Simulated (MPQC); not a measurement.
**SiS (SMILES [Si-]#[S+]), step by step**

We compute a structure relaxation (B88 exchange only/STO-3G), then vibrational wavenumbers (B88 exchange only/STO-3G), then the energy (MP2/pc-1-aug) of SiS. 

The results are computed with MPQC 2.3.1.

1 further run of the same task is left out (set aside as unsound or not needed).

**Measured values to compare with.**

From Huber and Herzberg, Constants of Diatomic Molecules, for the gas: harmonic wavenumber 749.64 cm⁻¹.

How close the calculation comes is told below.

### Step 1. Starting point

The species is SiS (2 atoms), meant as a singlet with charge 0. SMILES: `[Si-]#[S+]`. Geometry: the measured bond length. The run starts from this shape.

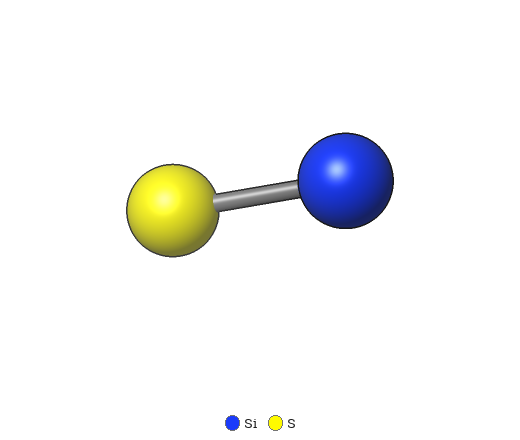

The structure, seen from a chosen angle (silicon blue, sulfur yellow).

### Step 2. A structure relaxation at B88 exchange only/STO-3G (hessian update BFGS) (run 1)

mol.in

```
% KS/STO-3G
basis: STO-3G
optimize: yes (cartesian)
checkpoint: no
multiplicity: 1
method: KS (xc = HFB grid = fine)
molecule: (bohr)
  Si     0.00000000     0.00000000     0.00000000
  S      0.00000000     0.00000000     3.64588830
memory: 1000000000
symmetry: c1
```

On the command line:

```
$ mpqc mol.in > mol.out
```

The program printed:

```text
MPQC: Massively Parallel Quantum Chemistry
[...]
      CLSCF::init: total charge = 0
[...]
      nbasis = 18
[...]
      iter     1 energy = -678.4099796909 delta = 6.09253e-01
[...]
  Integrated electron density error = -0.000265441071
  iter     1 energy = -678.5890216700 delta = 6.25697e-01
  Integrated electron density error = -0.000006921762
  iter     2 energy = -678.4622611538 delta = 7.98487e-02
[...]
    symmetry = c1
[...]
  Integrated electron density error = -0.000002640890
  iter     5 energy = -678.6043827189 delta = 1.17026e-05
  Integrated electron density error = -0.000002640887
  iter     6 energy = -678.6043827191 delta = 1.69511e-07
  Integrated electron density error = -0.000002640886
  iter     7 energy = -678.6043827191 delta = 9.29482e-09
[...]
  LUMO is    16   A =   0.106416
  total scf energy = -678.6043827191
[...]
  Integrated electron density error = -0.000002640971
  Total Gradient:
       1  Si  -0.0000000000  -0.0000000000   0.0000031417
       2   S   0.0000000000   0.0000000000  -0.0000031417
  Max Gradient     :   0.0000031417   0.0001000000  yes
  Max Displacement :   0.0000041677   0.0001000000  yes
  Gradient*Displace:   0.0000000000   0.0001000000  yes
[...]
  Value of the MolecularEnergy: -678.6043827191
[...]
```

It took 1.7 s on 1 thread of Arm Neoverse V1, shared host.

The path in brief:

| step | energy from the first frame kept (eV) | largest force (eV/Å) |
| --- | --- | --- |
| 0 | 0.0000 | 0.5147 |
| 1 | -0.0022 | 0.3133 |
| 2 | -0.0035 | 0.0090 |
| 3 | -0.0035 | 0.0002 |

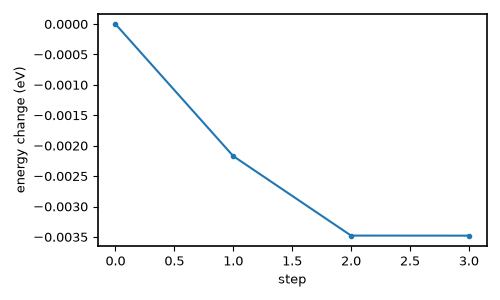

Energy along the run.

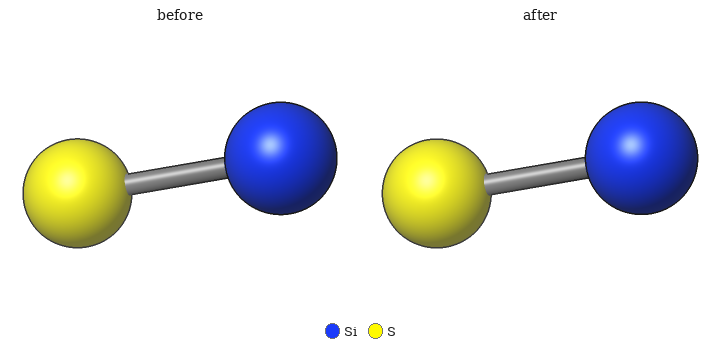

Before and after, at one scale.

After the run. Bond lengths: Si1–S2 1.943 Å.

### Step 3. Vibrational wavenumbers at B88 exchange only/STO-3G (run 2)

job.in

```
% SSi RKS
molecule: (bohr)
  Si 0.00000000 0.00000000 -0.01289360
  S  0.00000000 0.00000000 3.65878190
checkpoint: no
frequencies: yes
basis: STO-3G
memory: 1000000000
method: RKS (xc = HFB grid = fine)
charge: 0
symmetry: c1
```

On the command line:

```
$ mpqc job.in > job.out
```

The program printed:

```text
MPQC: Massively Parallel Quantum Chemistry
[...]
      CLSCF::init: total charge = 0
[...]
      nbasis = 18
[...]
      iter     1 energy = -678.4044774300 delta = 6.09539e-01
[...]
  Integrated electron density error = -0.000309735642
  iter     1 energy = -678.5887870328 delta = 6.25788e-01
  Integrated electron density error = -0.000015374781
  iter     2 energy = -678.4485272043 delta = 8.29212e-02
[...]
Value of the MolecularEnergy: -678.6043827192
[...]
  Total Gradient:
       1  Si  -0.0000000000  -0.0000000000  -0.0052393355
       2   S   0.0000000000   0.0000000000   0.0052393355
  The external rank is 5
  Frequencies (cm-1; negative is imaginary):
  A
     1   816.88
  THERMODYNAMIC ANALYSIS:
  Contributions to the nonelectronic enthalpy at 298.15 K:
                     kJ/mol       kcal/mol
    E0vib        =    4.8860       1.1678
    Evib(T)      =    0.1934       0.0462
    Erot(T)      =    2.4790       0.5925
    Etrans(T)    =    3.7185       0.8887
    PV(T)        =    2.4790       0.5925
    Total nonelectronic enthalpy:
    H_nonel(T)   =   13.7558       3.2877
  Contributions to the entropy at 298.15 K and 1.0 atm:
                     J/(mol*K)    cal/(mol*K)
    S_trans(T,P) =  159.7997      38.1930
[...]
        symmetry = c1
[...]
    Integrated electron density error = -0.000002640901
    iter     5 energy = -678.6043827177 delta = 7.15049e-05
    Integrated electron density error = -0.000002640885
    iter     6 energy = -678.6043827183 delta = 3.46534e-06
    Integrated electron density error = -0.000002640884
    iter     7 energy = -678.6043827192 delta = 6.95340e-06
    Integrated electron density error = -0.000002640883
    iter     8 energy = -678.6043827192 delta = 5.51001e-07
[...]
    LUMO is    16   A =   0.106416
    total scf energy = -678.6043827192
[...]
```

Run time: 1.9 s. Hardware: 1 thread of Arm Neoverse V1, shared host.

### Step 4. A single-point energy at MP2/pc-1-aug (run 3)

run.in

```
% SSi
checkpoint: no
frozen_docc: 10
basis: pc-1-aug
method: MP2
memory: 1000000000
symmetry: c1
molecule: (bohr)
  Si     0.00000000     0.00000000    -0.01289360
  S      0.00000000     0.00000000     3.65878190
```

On the command line:

```
$ mpqc run.in > run.out
```

The program printed:

```text
MPQC: Massively Parallel Quantum Chemistry
[...]
      CLSCF::init: total charge = 0
[...]
      nbasis = 18
[...]
      iter     1 energy = -678.4044774300 delta = 6.09539e-01
[...]
  LUMO is    16   A =   0.012537
  total scf energy = -686.4602124738
[...]
  MP2 correlation energy [au]:         -0.213121835698
  MP2 energy [au]:                   -686.673334309466
Value of the MolecularEnergy: -686.6733343095
[...]
        symmetry = c1
[...]
```

Run time: 5.7 s. Hardware: 1 thread of Arm Neoverse V1, shared host; peak memory 0.13 GiB.

### Step 5. Outcome

| quantity | value |
| --- | --- |
| run 1, B88 exchange only/STO-3G: total energy at the end | -678.60438 Eh |
| run 1, B88 exchange only/STO-3G: HOMO energy | -1.60 eV |
| run 1, B88 exchange only/STO-3G: LUMO energy | 2.90 eV |
| run 1, B88 exchange only/STO-3G: HOMO–LUMO gap | 4.49 eV |
| run 1, B88 exchange only/STO-3G: bond length | 1.943 Å |
| run 2, B88 exchange only/STO-3G: harmonic wavenumber | 817 cm⁻¹ |
| run 2, B88 exchange only/STO-3G: zero-point energy | 4.9 kJ/mol |
| run 2, B88 exchange only/STO-3G: ideal-gas entropy at 298.15 K (symmetry number 1 as used) | 53.4 cal/(mol K) |
| run 3, MP2/pc-1-aug: total energy | -686.67333 Eh |
| run 3, MP2/pc-1-aug: HOMO energy (Hartree–Fock orbitals) | -10.56 eV |
| run 3, MP2/pc-1-aug: LUMO energy (Hartree–Fock orbitals) | 0.34 eV |
| run 3, MP2/pc-1-aug: HOMO–LUMO gap (Hartree–Fock orbitals) | 10.90 eV |
| run 3, MP2/pc-1-aug: correlation energy (10 core orbitals frozen) | -213.1 mEh |

**Reading.** The optimisation (run 1, B88 exchange only/STO-3G) took 3 steps and changed the energy by -0.003 eV. The one mode (run 2, B88 exchange only/STO-3G) is real, so the shape is a minimum at this level. At B88 exchange only/STO-3G: Experiment gives 750 cm⁻¹ for the harmonic wavenumber (Huber and Herzberg, Constants of Diatomic Molecules), so the computed value is 67 cm⁻¹ (9 %) too high.
